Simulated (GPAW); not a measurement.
**Quasiparticle gap of MgTe (Fm-3m) in GPAW**

Aim: the G0W0 gap of MgTe (Fm-3m) on LDA, step by step.

Method: LDA and many-body steps on it, plane waves, in GPAW 26.7.0.

## 1. Starting point

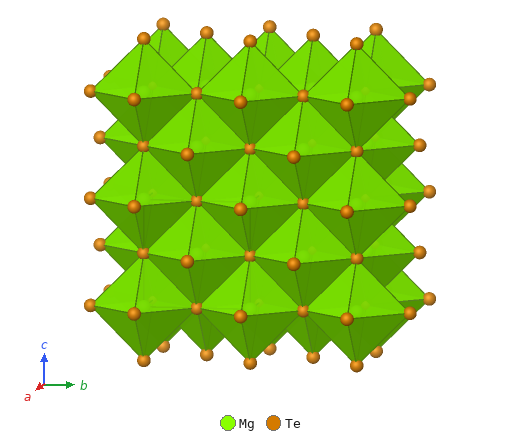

The starting structure, seen slightly off an axis (magnesium green, tellurium orange). 1×2×2 cells are drawn. This picture shows the conventional cell, with its axes. Some periodic images of atoms are drawn too.

The cell and positions are those that the Materials Project relaxed with its own functionals (PBE, PBE+U or r2SCAN), kept fixed. This is not the form that MgTe usually takes at ambient conditions. Spin-orbit coupling is left out unless a step names it.

## 2. Ground state

This step: GPAW 26.7.0; DFT, LDA, plane waves, PAW.

The ground-state density comes first.

Input file run.py:

```python
import json
import numpy as np
from gpaw.mpi import world
from ase import Atoms
from gpaw import GPAW, PW, FermiDirac

atoms = Atoms(['Mg', 'Te'],
    cell=[[0.0000000000, 2.9723952200, 2.9723952200],
      [2.9723952200, 0.0000000000, 2.9723952200],
      [2.9723952200, 2.9723952200, 0.0000000000]],
    scaled_positions=[[0.0000000000, 0.0000000000, 0.0000000000],
      [0.5000000000, 0.5000000000, 0.5000000000]],
    pbc=(True, True, True))
calc = GPAW(mode=PW(450),
    xc='LDA',
    kpts={'size': (8, 8, 8), 'gamma': True},
    occupations=FermiDirac(0.001),
    nbands=-7,
    convergence={'density': 1e-6, 'bands': -3},
    maxiter=100,
    txt='gs.txt')
atoms.calc = calc
res = {'energy': atoms.get_potential_energy()}
kpts = calc.get_ibz_k_points()
res['kpts'] = kpts
res['eigenvalues'] = [calc.get_eigenvalues(kpt=k) for k in range(len(kpts))]
res['n_electrons'] = calc.get_number_of_electrons()
calc.write('gs.gpw')

if world.rank == 0:
    with open('result.json', 'w') as f:
        json.dump(res, f, default=lambda x: x.tolist())
```

Started as:

```sh
$ mpirun -n 4 gpaw python run.py
```

Numbers of over 12 decimals in the logs are rounded to 6 here.

What it wrote:

```text
__  _  _
 | _ |_)|_||  |
 |__||  | ||/\| - 26.7.0

Input parameters:
  mode=PW(ecut=450.000000),
  convergence={'density': 1e-06, 'bands': -3},
  kpts=MonkhorstPack(size=(8, 8, 8), gamma=True),
  maxiter=100,
  nbands=-7,
  occupations=Occupations(name='fermi-dirac', width=0.001, fixmagmom=False),
  xc=XC(name='LDA')
  [... matrices ...]
Diagonalizing LCAO Hamiltonian
Converting LCAO to pw mode

                Te

       Mg

Atoms  # Å, Bohr magnetons
|   | symbol |        x |        y |        z |    initial magnetic moments |
| 0 |     Mg | 0.000000 | 0.000000 | 0.000000 | ( 0.0000,  0.0000,  0.0000) |
| 1 |     Te | 2.972395 | 2.972395 | 2.972395 | ( 0.0000,  0.0000,  0.0000) |

Unit cell  # Å
| periodic |        x |        y |        z |  lengths |    angles |
|      yes | 0.000000 | 2.972395 | 2.972395 | 4.203602 | 60.000000 |
|      yes | 2.972395 | 0.000000 | 2.972395 | 4.203602 | 60.000000 |
|      yes | 2.972395 | 2.972395 | 0.000000 | 4.203602 | 60.000000 |

Number of symmetries: 48
Symmetry operations  # r_c * U_cc + t_c -> r_c
|    | kind |            matrix            |
|  0 |  σ   |  1, 0, 0,  1, 0,-1,  1,-1, 0 |
|  1 |  C2  |  1, 0, 0,  1,-1, 0,  1, 0,-1 |
|  2 |  E   |  1, 0, 0,  0, 1, 0,  0, 0, 1 |
|  3 |  σ   |  1, 0, 0,  0, 0, 1,  0, 1, 0 |
|  4 |  C4  |  1, 0,-1,  1, 0, 0,  1,-1, 0 |
|  5 |  S6  |  1, 0,-1,  1,-1, 0,  1, 0, 0 |
|  6 |  σ   |  1, 0,-1,  0, 1,-1,  0, 0,-1 |
|  7 |  C3  |  1, 0,-1,  0, 0,-1,  0, 1,-1 |
|  8 |  S6  |  1,-1, 0,  1, 0, 0,  1, 0,-1 |
|  9 |  C4  |  1,-1, 0,  1, 0,-1,  1, 0, 0 |
| 10 |  C3  |  1,-1, 0,  0,-1, 1,  0,-1, 0 |
| 11 |  σ   |  1,-1, 0,  0,-1, 0,  0,-1, 1 |
| 12 |  σ   |  0, 1, 0,  1, 0, 0,  0, 0, 1 |
| 13 |  C4  |  0, 1, 0,  0, 1,-1, -1, 1, 0 |
| 14 |  C3  |  0, 1, 0,  0, 0, 1,  1, 0, 0 |
| 15 |  S6  |  0, 1, 0, -1, 1, 0,  0, 1,-1 |
| 16 |  C2  |  0, 1,-1,  1, 0,-1,  0, 0,-1 |
| 17 |  σ   |  0, 1,-1,  0, 1, 0, -1, 1, 0 |
| 18 |  S4  |  0, 1,-1,  0, 0,-1,  1, 0,-1 |
| 19 |  C4  |  0, 1,-1, -1, 1, 0,  0, 1, 0 |
| 20 |  C3  |  0, 0, 1,  1, 0, 0,  0, 1, 0 |
| 21 |  σ   |  0, 0, 1,  0, 1, 0,  1, 0, 0 |
| 22 |  S6  |  0, 0, 1,  0,-1, 1, -1, 0, 1 |
| 23 |  C4  |  0, 0, 1, -1, 0, 1,  0,-1, 1 |
| 24 |  S4  |  0, 0,-1,  1, 0,-1,  0, 1,-1 |
| 25 |  C3  |  0, 0,-1,  0, 1,-1,  1, 0,-1 |
| 26 |  C2  |  0, 0,-1,  0,-1, 0, -1, 0, 0 |
| 27 |  S6  |  0, 0,-1, -1, 0, 0,  0,-1, 0 |
| 28 |  S4  |  0,-1, 1,  1,-1, 0,  0,-1, 0 |
| 29 |  C4  |  0,-1, 1,  0, 0, 1, -1, 0, 1 |
| 30 |  C2  |  0,-1, 1,  0,-1, 0,  1,-1, 0 |
| 31 |  σ   |  0,-1, 1, -1, 0, 1,  0, 0, 1 |
| 32 |  C3  |  0,-1, 0,  1,-1, 0,  0,-1, 1 |
| 33 |  S6  |  0,-1, 0,  0, 0,-1, -1, 0, 0 |
| 34 |  S4  |  0,-1, 0,  0,-1, 1,  1,-1, 0 |
| 35 |  C2  |  0,-1, 0, -1, 0, 0,  0, 0,-1 |
| 36 |  C2  | -1, 1, 0,  0, 1, 0,  0, 1,-1 |
| 37 |  S6  | -1, 1, 0,  0, 1,-1,  0, 1, 0 |
| 38 |  S4  | -1, 1, 0, -1, 0, 1, -1, 0, 0 |
| 39 |  C3  | -1, 1, 0, -1, 0, 0, -1, 0, 1 |
| 40 |  S6  | -1, 0, 1,  0, 0, 1,  0,-1, 1 |
| 41 |  C2  | -1, 0, 1,  0,-1, 1,  0, 0, 1 |
| 42 |  C3  | -1, 0, 1, -1, 1, 0, -1, 0, 0 |
| 43 |  S4  | -1, 0, 1, -1, 0, 0, -1, 1, 0 |
| 44 |  C2  | -1, 0, 0,  0, 0,-1,  0,-1, 0 |
| 45 |  i   | -1, 0, 0,  0,-1, 0,  0, 0,-1 |
| 46 |  σ   | -1, 0, 0, -1, 1, 0, -1, 0, 1 |
| 47 |  C2  | -1, 0, 0, -1, 0, 1, -1, 1, 0 |

BZ-sampling:
  Number of BZ points: 512
  Number of IBZ points: 29

  Monkhorst-Pack size: [8, 8, 8]
  Monkhorst-Pack shift: [0.0625, 0.0625, 0.0625]

K-points  # in reciprocal-cell coordinates
|     |                                coordinates |     weight |
|   0 | (  0.00000000,   0.00000000,   0.00000000) | 0.00195312 |
|   1 | (  0.12500000,   0.12500000,   0.00000000) | 0.01171875 |
|   2 | (  0.12500000,   0.12500000,   0.12500000) | 0.01562500 |
|   3 | (  0.25000000,   0.12500000,   0.12500000) | 0.02343750 |
|   4 | (  0.25000000,   0.25000000,   0.00000000) | 0.01171875 |
|   5 | (  0.25000000,   0.25000000,   0.12500000) | 0.04687500 |
|   6 | (  0.25000000,   0.25000000,   0.25000000) | 0.01562500 |
|   7 | (  0.37500000,   0.25000000,  -0.37500000) | 0.04687500 |
|   8 | (  0.37500000,   0.25000000,   0.12500000) | 0.04687500 |
|   9 | (  0.37500000,   0.25000000,   0.25000000) | 0.04687500 |
| ... |                                            |            |
|  28 | (  0.50000000,   0.50000000,   0.50000000) | 0.00781250 |

Plane wave coefficients: 1158
Cutoff: 450.000000 eV

Spin-components: 1 (collinear spins)
Bands:           15
Projectors:      10
Spin-degeneracy: 2
Datatype:        complex128

  Storage: CPU
  Wave functions: 7_927_440 bytes (1_981_860 per core)
  Projectors: 11_098_416 bytes (2_774_604 per core)
  [... matrices ...]
Parallelization:
  kpt:    4
  domain: 1
  band:   1

Density:
  Valence electrons: 16.0
  Components: 1
  Grid points: [21 21 21]
  Charge: 0.0  # |e|

Potential:
  Grid points: [21 21 21]

species:
  Mg:
    name:    Magnesium
    Z:       12.0
    valence: 10
    core:    2
    charge:  0.0  # [|e|]
    compensation charges:
      type: gauss
      rc: 0.33  # [Å]
      lmax: 2
    cutoffs:
      filter: 1.86  # [Å]
      core: 0.54  # [Å]
    projectors
    | kind |    occ | energy [eV] | rcut [Å] |
    |   2s |  2.000 |     -79.291 |    1.090 |
    |   3s |  2.000 |      -4.782 |    1.090 |
    |   2p |  6.000 |     -46.725 |    1.085 |
    |   3p |  0.000 |      -1.374 |    1.085 |
    |    d |        |       0.000 |    1.037 |

    Using partial waves for Mg as LCAO basis

  Te:
    name:    Tellurium
    Z:       52.0
    valence: 6
    core:    46
    charge:  0.0  # [|e|]
    compensation charges:
      type: gauss
      rc: 0.36  # [Å]
      lmax: 2
    cutoffs:
      filter: 2.09  # [Å]
      core: 3.17  # [Å]
    projectors
    | kind |    occ | energy [eV] | rcut [Å] |
    |   5s |  2.000 |     -15.337 |    1.180 |
    |   5p |  4.000 |      -6.113 |    1.196 |
    |    s |        |      11.875 |    1.180 |
    |    p |        |      21.098 |    1.196 |
    |    d |        |       0.000 |    1.238 |

    Using partial waves for Te as LCAO basis

Reference energy: -190064.726160  # eV

eigensolver:
  PPCG
  Converge bands: -3
  niter=2

density mixing:
  MSR1-Mixer
  Pratt-step length: 0.05
  Maximum mixing coefficient: 0.75
  Old densities: 10
  SVD Regularization: 0.005
  Good broyden scale: 1.0
  Trust region scale: 1.0
  Backstep threshold: 4.0
  History deletion threshold: 6.0
  Fourier metric: weight=20.0, sigma=0.015

occupation numbers:
  Fermi-Dirac:
    width: 0.0010  # eV

poisson solver:
  ecut: 3600.000000  # eV

xc functional:
  name: None

Initialization done in: 1.198 s

convergence criteria:
- Maximum integral of absolute [dens]ity change: 1e-06 electrons / valence electron
- Maximum [total energy] change in last 3 cyles: 0.0005 eV / valence electron
- Maximum integral of absolute [eigenst]ate change: 4e-08 eV^2 / valence electron
maximum number of iterations: 100

SCF iterations
|iter     |     time |      energy | eigst |  dens |
|iter:   1|  |   -7.618837 | +0.67 |       |
|iter:   2|  |   -7.585368 | +0.09 | -1.22 |
|iter:   3|  |   -7.423253 | -1.38 | -1.26 |
|iter:   4|  |   -7.422982 | -3.03 | -1.89 |
|iter:   5|  |   -7.423076c| -4.28 | -2.37 |
|iter:   6|  |   -7.423077c| -5.80 | -3.36 |
|iter:   7|  |   -7.423077c| -6.80 | -4.09 |
|iter:   8|  |   -7.423077c| -7.55c| -4.95 |
|iter:   9|  |   -7.423077c| -8.52c| -5.56 |
|iter:  10|  |   -7.423077c| -9.35c| -6.46c|

Converged in 10 steps
SCF loop duration: 2.861 s (0.286 s/step)
Energy contributions relative to reference atoms: (reference = -190064.726160)
  [... matrices ...]
Energy contributions:
  Kinetic:           9.443604
  Coulomb:          -8.285256
  Zero:              0.095042
  External:          0.000000
  Xc:               -8.676466
  Entropy:          -0.000000
  Spinorbit:         0.000000
  ----------------------------
  Free energy:      -7.423077
  Extrapolated:     -7.423077

dipole moment: (-8.604042, -8.604042, -8.604042)  # |e|*Ang

Fermi level: 4.892
Eigenvalues  # (at kpt = [0.000, 0.000, 0.000])
| band index |      eig [eV] | occ [0-2] |
|          0 |       -70.933 |     2.000 |
|          1 |       -38.374 |     2.000 |
|          2 |       -38.374 |     2.000 |
|          3 |       -38.374 |     2.000 |
|          4 |        -6.909 |     2.000 |
|          5 |         4.553 |     2.000 |
|          6 |         4.553 |     2.000 |
|          7 |         4.553 |     2.000 |
|          8 |         6.574 |     0.000 |
|          9 |        10.614 |     0.000 |
|         10 |        10.614 |     0.000 |
|         11 |        10.614 |     0.000 |
|         12 |        12.820 |     0.000 |
|         13 |        12.820 |     0.000 |
|         14 |        12.820 |     0.000 |

Gap: 0.360 eV
Transition (v -> c):
  (s=0, k=0, n=7, [0.00, 0.00, 0.00]) -> (s=0, k=24, n=8, [0.50, 0.50, 0.00])
Direct/indirect transitions are different
Direct gap: 2.022 eV
Transition at: (s=0, k=0, n=7, [0.00, 0.00, 0.00])
# Writing to gs.gpw (mode='')
  [... matrices ...]
```

The job ended after 6 s (4 MPI ranks of Arm Neoverse V1, shared host; peak memory 0.59 GiB).

Numbers from this step:

* total energy: -7.423 eV
* gap: 0.3595 eV
* k of the valence top: 0, 0, 0
* k of the conduction bottom: 0.5, 0.5, 0
* least direct gap: 2.022 eV

The gap is indirect, with the least direct gap 1.66 eV higher.

## 3. Empty states on the mesh, 4×4×4 mesh, 481 bands

The sums over transitions need many empty states on a uniform mesh; this step solves for them.

Input file run.py:

```python
import json
import numpy as np
from gpaw.mpi import world
from gpaw import GPAW

calc = GPAW('gs.gpw').fixed_density(kpts={'size': (4, 4, 4), 'gamma': True},
    parallel={'domain': 1, 'band': 1},
    txt='nscf.txt')
calc.diagonalize_full_hamiltonian(nbands=481)
calc.write('full.gpw', mode='all')
res = {}
kpts = calc.get_ibz_k_points()
res['kpts'] = kpts
res['eigenvalues'] = [calc.get_eigenvalues(kpt=k) for k in range(len(kpts))]
res['n_electrons'] = calc.get_number_of_electrons()

if world.rank == 0:
    with open('result.json', 'w') as f:
        json.dump(res, f, default=lambda x: x.tolist())
```

Started as:

```sh
$ mpirun -n 4 gpaw python run.py
```

What it wrote:

```text
Diagonalizing LCAO Hamiltonian
Converting LCAO to pw mode
convergence criteria:
- Maximum integral of absolute [eigenst]ate change: 4e-08 eV^2 / valence electron
maximum number of iterations: 100

SCF iterations
|iter     |     time |      energy | eigst |  dens |
|iter:   1|  |             | +0.69 |       |
|iter:   2|  |             | +0.22 |       |
|iter:   3|  |             | -0.93 |       |
[...]
|iter:   7|  |             | -5.46 |       |
|iter:   8|  |             | -6.75 |       |
|iter:   9|  |             | -7.46c|       |
SCF steps: 9
  __  _  _
 | _ |_)|_||  |
 |__||  | ||/\| - 26.7.0

Input parameters:
  mode=PW(ecut=450.000000),
  convergence={'density': 1e-06, 'bands': -3},
  gpts=array([21, 21, 21]),
  kpts=MonkhorstPack(size=(4, 4, 4), gamma=True),
  maxiter=100,
  nbands=15,
  occupations=Occupations(name='fermi-dirac', width=0.001, fixmagmom=False),
  parallel={'domain': 1, 'band': 1},
  xc=XC(name='LDA')
Matrix size: 1139x1139
# Writing to full.gpw (mode='all')
  [... matrices ...]

timing:  # [seconds]
  Total: 4.987  # ━━━━━━━━━━━━━━━━━━━━━━━━━━━━━━━━━━━━━━━━━━━━━━━━━━━━━━━━━━━
```

Elapsed: 9.1 s, on 4 MPI ranks; peak memory 1.1 GiB; 36 s of CPU time.

Numbers from this step:

```
gap                                                           : 0.3595 eV
k of the valence top                                          : 0, 0, 0
k of the conduction bottom                                    : 0.5, 0.5, 0
least direct gap                                              : 2.022 eV
k points computed                                             : 8
lowest point of the top converged band, above the valence top : 234.9908 eV
```

On this mesh the gap is 0.360 eV.

## 4. Screening and self-energy, 4×4×4 mesh, 219 bands, screening to 150 eV

Now the one-shot GW correction: screening in the RPA, then the self-energy of the levels asked for.

This step: G0W0 on LDA, plane waves, PAW.

Input file run.py:

```python
import json
import numpy as np
from gpaw.mpi import world
from gpaw.response.g0w0 import G0W0

gw = G0W0('full.gpw',
    filename='gw',
    kpts=[0, 5],
    bands=(6, 10),
    ecut=150,
    nbands=219,
    integrate_gamma='WS',
    ppa=True)
gw.calculate()
res = {mode: {k: v for k, v in r.items() if k != 'sigma_eskwn'}
       for mode, r in gw.all_results.items()}

if world.rank == 0:
    with open('result.json', 'w') as f:
        json.dump(res, f, default=lambda x: x.tolist())
```

Started as:

```sh
$ mpirun -n 4 gpaw python run.py
```

What it wrote:

```text
Using integrator: PointIntegrator
FrequencyGridDescriptor(from 0.000+0.000j to 0.000+27.211j eV, 2 points)
Nonperiodic BCs:  [False False False]
Using integrator: PointIntegrator
FrequencyGridDescriptor(from 0.000+0.000j to 0.000+27.211j eV, 2 points)
Nonperiodic BCs:  [False False False]
  ___  _ _ _
 |   || | | |
 | | || | | |
 |__ ||_____|
 |___|

BZ k-points: Symmetries present (total): 48

  [... matrices ...]
64 k-points: 4 x 4 x 4 Monkhorst-Pack grid + [1/8,1/8,1/8]
8 k-points in the irreducible part of the Brillouin zone
       k-points in crystal coordinates                weights
   0:     0.00000000    0.00000000    0.00000000          1/64
   1:     0.25000000    0.25000000    0.00000000          6/64
   2:     0.25000000    0.25000000    0.25000000          8/64
   3:     0.50000000    0.25000000   -0.25000000          6/64
   4:     0.50000000    0.25000000    0.25000000         12/64
   5:     0.50000000    0.50000000    0.00000000          3/64
   6:     0.50000000    0.50000000    0.25000000         24/64
   7:     0.50000000    0.50000000    0.50000000          4/64

Distributing spins, k-points and bands (1 x 2 x 4) over 4 processes
Number of blocks: 1

Quasi particle states:
k-points (IBZ indices): [0, 5]
Band range: (6, 10)
  [... matrices ...]
Computational parameters:
Plane wave cut-off: 150 eV
Number of bands: 219
Coulomb cutoff: None
Broadening: 0.1 eV

fxc modes: GW
Kernel: RPA
Using Godby-Needs plasmon-pole approximation:
  Fitting energy: i*E0, E0 = 1.000 Hartree
Summing all q:

Calculating screened Coulomb potential
No Coulomb truncation
FrequencyGridDescriptor(from 0.000+0.000j to 0.000+27.211j eV, 2 points)
Removing empty qpoint cache files...

Calculating chi0 body with:
    Ground state adapter containing:
    Number of spins: 1
    Number of kpoints: 64
    Number of irreducible kpoints: 8
    Number of completely occupied states: 8
    Number of partially occupied states: 8
    Occupied states memory: 1.130493 M / cpu

    Linear response parametrization:
    q_c: [0.0, 0.0, 0.0]
    Number of frequency points: 2
    Planewave cutoff: 150.0
    Number of bands: 219
    Number of planewaves: 229
    Broadening (eta): 1e-06
    comm.size: 4
    kncomm.size: 4
    blockcomm.size: 1

    Memory estimate of potentially large arrays:
        chi0_wGG: 1.600372 M / cpu
Integrating chi0 body.

Symmetries of q_c:
    Direct symmetries (Uq -> q): 48
    Indirect symmetries (TUq -> q): 0
In total 48 allowed symmetries.

  [... matrices ...]
8 groups of equivalent kpoints. 87.5% reduction.

Integral kind: response function
Integrating chi0 head and wings.

Symmetries of q_c:
    Direct symmetries (Uq -> q): 48
    Indirect symmetries (TUq -> q): 0
In total 48 allowed symmetries.

  [... matrices ...]
8 groups of equivalent kpoints. 87.5% reduction.

Integral kind: response function wings

Calculating chi0 body with:
    Ground state adapter containing:
    Number of spins: 1
    Number of kpoints: 64
    Number of irreducible kpoints: 8
    Number of completely occupied states: 8
    Number of partially occupied states: 8
    Occupied states memory: 1.130493 M / cpu

    Linear response parametrization:
[... the further q-points ...]

Results:
f:      Occupation numbers
eps:     KS-eigenvalues [eV]
vxc:     KS vxc [eV]
exx:     Exact exchange [eV]
sigma:   Self-energies [eV]
dsigma:  Self-energy derivatives
Z:       Renormalization factors
qp:      QP-energies [eV]

k-point 0 (0): (0.000, 0.000, 0.000)                GW
band       f     eps     vxc     exx   sigma  dsigma       Z      qp
                                                                   GW
   6   1.000   4.553 -14.306 -15.961   1.107  -0.275   0.785   4.123
   7   1.000   4.553 -14.306 -15.961   1.107  -0.275   0.785   4.123
   8   0.000   6.574 -13.272  -8.621  -3.769  -0.250   0.800   7.281
   9   0.000  10.614  -9.320  -4.623  -4.410  -0.264   0.791  10.840

k-point 1 (5): (0.500, 0.500, 0.000)                GW
band       f     eps     vxc     exx   sigma  dsigma       Z      qp
                                                                   GW
   6   1.000   2.744 -12.778 -15.104   1.590  -0.294   0.773   2.176
   7   1.000   2.744 -12.778 -15.104   1.590  -0.294   0.773   2.176
   8   0.000   4.912 -10.720  -6.993  -3.293  -0.257   0.795   5.257
   9   0.000   7.660  -8.495  -4.418  -3.911  -0.246   0.803   7.794
```

Elapsed: 67 s, on 4 MPI ranks; peak memory 1.2 GiB; 4.4 min of CPU time.

Numbers from this step:

```
G0W0 gap on the points computed              : 1.134 eV
least direct G0W0 gap on the computed points : 3.082 eV
Z at the valence top                         : 0.7846
Z at the conduction bottom                   : 0.7954
starting gap on the mesh                     : 0.3595 eV
k of the valence top                         : 0, 0, 0
k of the conduction bottom                   : 0.5, 0.5, 0
```

The gap on the mesh goes from 0.36 eV to 1.13 eV, a correction of +0.77 eV.

Limits: finite bands, cutoff and mesh; no spin-orbit coupling; coarse k mesh. v1 is the top filled band, c1 the lowest empty one. The levels before and after the correction (eV, zero at the valence-band top of each column):

```
           conduction bottom  valence top
Kohn-Sham               0.36         0.00
     G0W0               1.13         0.00
```

```
                       level  energy (eV)
Kohn-Sham            Γ v2-v1        0.000
Kohn-Sham               Γ c1        2.022
Kohn-Sham               Γ c2        6.061
Kohn-Sham  (0.5 0.5 0) v2-v1       -1.809
Kohn-Sham     (0.5 0.5 0) c1        0.360
Kohn-Sham     (0.5 0.5 0) c2        3.107
     G0W0            Γ v2-v1        0.000
     G0W0               Γ c1        3.158
     G0W0               Γ c2        6.717
     G0W0  (0.5 0.5 0) v2-v1       -1.947
     G0W0     (0.5 0.5 0) c1        1.134
     G0W0     (0.5 0.5 0) c2        3.670
```

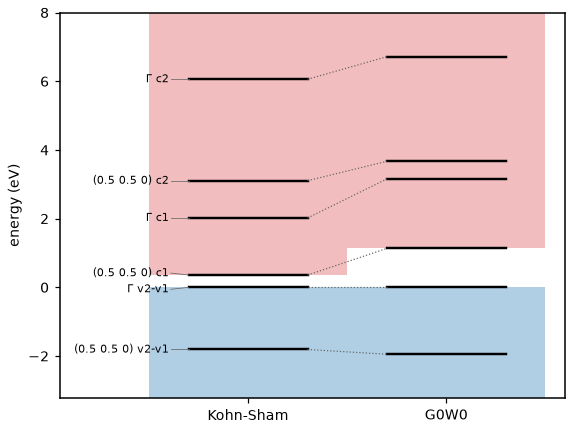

Levels before and after the correction. Shaded: valence and conduction bands.

## 5. Where the time went

Times are wall times on 4 MPI ranks of Arm Neoverse V1, shared host, good to a factor of about two.

```
                     step   time  share  memory (GiB)
             ground state    6 s    7 %          0.59
 empty states on the mesh  9.1 s   11 %           1.1
screening and self-energy   67 s   82 %           1.2
```

## 6. Summary of results

* LDA gap: 0.36 eV, indirect
* G0W0 gap on the mesh: 1.13 eV
* GW settings: 4×4×4 mesh, 219 bands, screening to 150 eV, Godby-Needs plasmon pole
* known limits: not at the basis limit; no spin-orbit coupling; coarse k mesh

G0W0 moves the gap on the mesh from 0.36 eV to 1.13 eV (+0.77 eV), with Z of 0.78 and 0.80 at the edges. Only 2 of the mesh's irreducible points were corrected, so a valley elsewhere could overtake. The dearest step here is «screening and self-energy». Bands and cutoff are finite, so the gap is not at the basis limit. The miss can reach some tenths of an eV and take either sign; the mesh is an error of its own. These stock PAW sets were not made for GW; the filled d or f shell of Te lies in the frozen core, which bears on start and correction. In the G0W0 run levels were corrected at 2 k points alone, so a gap called «on the mesh» is the least over those, and an edge elsewhere would be missed. The 4×4×4 mesh is coarse for this cell, which bears on the long-range parts of exchange and screening. The many-body steps are scalar-relativistic: spin-orbit coupling is not in them.

[Paths, hosts, dates, memory and timing lines, banners, echoed tables and standing remarks are left out of the program output.]

[Logs are printed without paths, hosts, clocks, repeated set-up lines and the standing remarks that a program may print on its own settings, such as how far it seeks lower states.]

[Runs of the session that timed out or met a known fault of the program may be left out.]

[Hosts, paths, dates, database ids (printed as entryN), source tags and the programs' standing remarks are cut or masked in the printed files.]
